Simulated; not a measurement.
**LiCuP2O6: densities and their changes**

Space group C222; not relaxed (largest force 0.4 eV/Å); the calculation finds a residual pressure of about −7 GPa at this fixed cell. The cell comes from a database of computed structures, not from a measurement.

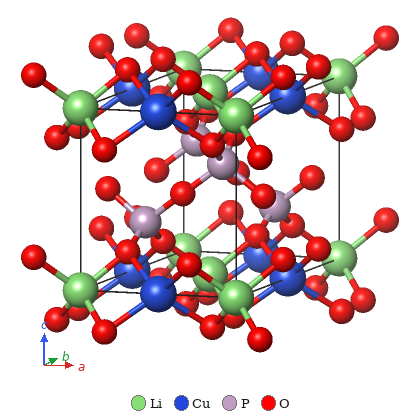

The conventional cell.

```
Li Cu P O
1.0
     5.07351    0.00000    0.00000
     0.00000    9.40153    0.00000
     0.00000    0.00000    5.64799
Li Cu P O
2 2 4 12
Cartesian
  2.5368 4.7008 0.0000
  0.0000 0.0000 0.0000
  0.0000 4.7008 0.0000
  2.5368 0.0000 0.0000
  1.2684 7.0511 3.7855
  3.8051 2.3504 3.7855
  3.8051 7.0511 1.8625
  1.2684 2.3504 1.8625
  3.6905 5.7571 1.1037
  1.1538 1.0564 1.1037
  1.3830 5.7571 4.5443
  3.9197 1.0564 4.5443
  0.0000 6.9186 2.8240
  2.5368 2.2178 2.8240
  2.5368 7.1837 2.8240
  0.0000 2.4829 2.8240
  1.1538 8.3452 4.5443
  3.6905 3.6444 4.5443
  3.9197 8.3452 1.1037
  1.3830 3.6444 1.1037
```

These are results of DFT LDA, scalar-relativistic, plane waves, PAW, not measurements.

Core electrons are frozen (PAW), so the maps are meaningful between the atoms, not at the nuclei.

## 1. Bonding charge

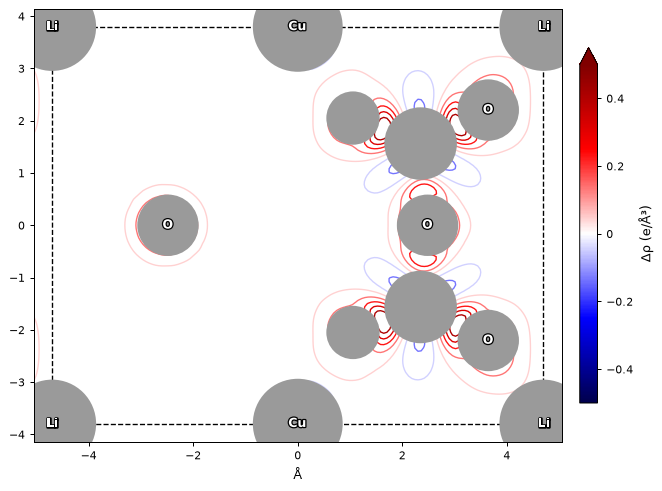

Deformation density (self-consistent density less superposed neutral spherical atoms): a map on the (101) plane of the conventional cell, with grey discs over the atomic cores. Cores are masked to 0.8 Å (Li), 0.9 Å (Cu), 0.8 Å (P) and 0.6 Å (O).

Describe the bonding charge.

O–P (1.50 Å): Δρ is +0.48 e/Å³ at the midpoint (inside or at the edge of a masked core, so read it with care) (this contact isn't in the plane drawn). Li–O (1.91 Å): Δρ is +0.07 e/Å³ at the midpoint (close to a masked core, so read it with care). Cu–O (2.06 Å): Δρ is +0.013 e/Å³ at the midpoint (close to a masked core, so read it with care) (this contact isn't in the plane drawn). Cu–Li (2.54 Å): Δρ is −0.014 e/Å³ at the midpoint (this contact isn't in the plane drawn). Over the whole cell, outside the masked cores, the largest gain, 0.51 e/Å³, lies 0.7 Å from an oxygen nucleus and 0.9 Å from a phosphorus one, and the largest loss lies at the edge of the masked core of P. In all about 0.25 e an atom is rearranged against the free atoms. Bader charges: Li +0.89, Cu +0.71, P +3.73 and O −1.56 to −1.48 e.

## 2. States by energy

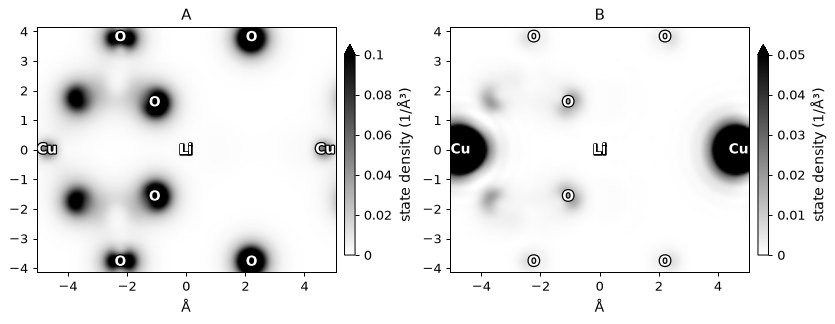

LiCuP2O6: densities of the states in two energy windows, on the (101) plane of the conventional cell.

Match the panels to the energy ranges (zero at the valence-band maximum): −9.3 to −2.9 eV and −0.6 to 0.0 eV.

Panel A: −9.3 to −2.9 eV, a separate group of bands, mainly O 2p (85 %).
Panel B: −0.6 to 0.0 eV, the top of the valence band, mainly Cu 3d (90 %).
The characters are Löwdin shares on a minimal set of atomic orbitals.

## 3. Taking out a sublattice

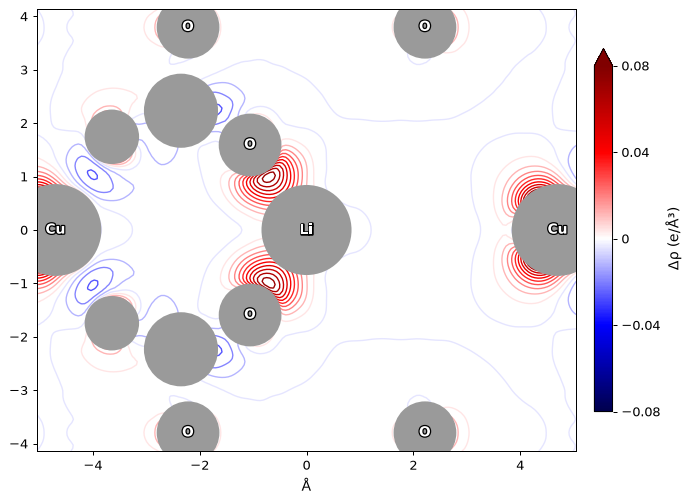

Density of the crystal less the densities of its Li sublattice and of the rest (Cu, P and O), each computed alone with the atoms in place (the rest with spin, the Li sublattice without): a map on the (101) plane of the conventional cell, with grey discs over the atomic cores. Cores are masked to 0.8 Å (Li), 0.9 Å (Cu), 0.8 Å (P) and 0.6 Å (O).

How does charge move when the Li sublattice is put in?

Over the whole cell, outside the masked cores, the largest gain, 0.08 e/Å³, lies 0.7 Å from an oxygen nucleus and 1.2 Å from a lithium one, and the largest loss lies at the edge of the masked core of P.
- About 0.5 e is rearranged for each Li atom.
- By Bader's partition Li carries +0.89 e, so it gives electrons to the rest.

How much energy binds the Li sublattice to the rest, with both frozen?

E(crystal) − E(Li sublattice) − E(rest) is −5.8 eV for each Li atom (negative: bound). The references are the frozen sublattices, not the elements, so this isn't a formation energy. A moment in a sublattice run without spin would make it less negative.

## 4. Moving an atom

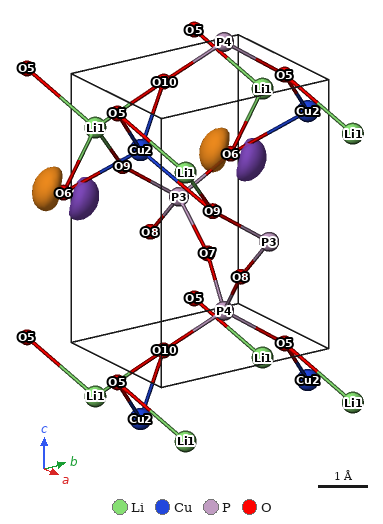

LiCuP2O6: one atom of the 10-atom cell (and its periodic copies) was moved a little. Density after less density before, orange at +0.6 and purple at −0.6 e/Å³, seen slightly off an axis; cell a = 5.07 Å, b = 5.34 Å, c = 5.65 Å, α = 90.00°, β = 90.00°, γ = 118.35°. The lobes lie largely inside the PAW sphere, where the density is a smoothed one.

Not relaxed before the move (largest force 0.4 eV/Å).

Find the displaced atom and its direction.

O6 moved towards the orange lobe, to the left in the picture. In the run the shift was 0.10 Å roughly along [−1 −1 0] in the axes of the cell drawn.

How much does the computed force on the atom change?

The force on it changes by 2.10 eV/Å along the move, against it: a stiffness of about 21 eV/Å² for this sublattice shift.

## 5. Change of volume

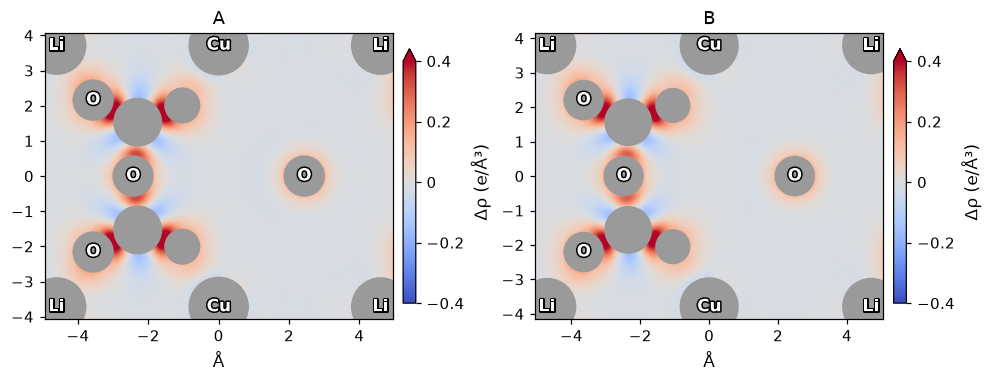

LiCuP2O6: deformation density on the (101̄) plane of the conventional cell at two volumes, with the same fractional coordinates and one colour scale. Grey discs cover the cores. Panel A has 94 % of the volume of panel B.

What changes between the database cell and the scaled one?

The pressure is −6.7 GPa in B and 2.4 GPa in A. Bader charges in B: Li +0.89, Cu +0.71, P +3.73 and O −1.56 to −1.48 e; in A: Li +0.88, Cu +0.71, P +3.80 and O −1.59 to −1.50 e. The rearranged charge is 0.25 e an atom in B and 0.25 e in A. The scaled cell isn't relaxed: forces reach 1.2 eV/Å.

## 6. Putting it together

The two pressures give a mean stiffness −ΔP/Δln V of about 147 GPa over this range, with the atoms held at their fractional positions.

Run times: 85 s (base cell), 17 s (state densities), 110 s (the rest), 3.1 s (sublattice Li), 100 s (moved atom) and 81 s (scaled cell), on 2 threads of Intel(R) Xeon(R) Processor (shared host).
